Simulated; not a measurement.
# Relaxation around an O vacancy in Na₃BrO

An O vacancy in Na₃BrO, a crystal with space group Pm3̄m: neutral, in a supercell of 59 atoms. The atoms were relaxed with PBEsol.

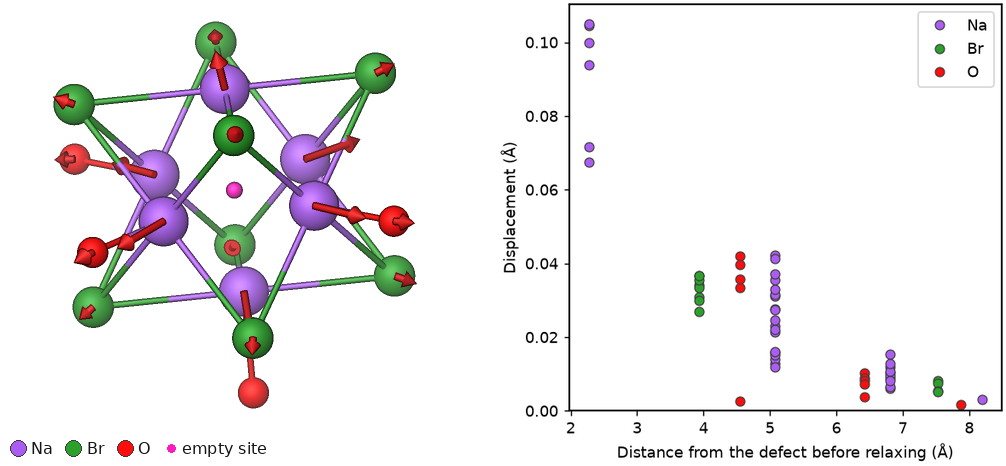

Left: the surroundings of the defect before relaxing, with arrows 14 times as long as the displacements. Right: how far each atom moves.

The nearest neighbours of the empty site are six Na. Their distance from it grows from 2.27 to 2.36 Å on average. The largest displacement is 0.11 Å; beyond 4.5 Å, half the shortest distance between a defect and its periodic image, no atom moves by more than 0.05 Å.

Cost of the run (relaxation of atoms, PBEsol, Na36Br12O11, 59 atoms, k-mesh 1×1×1, cutoff 420 eV): 65 s of wall time on 4 threads of Arm Neoverse V1, shared host.
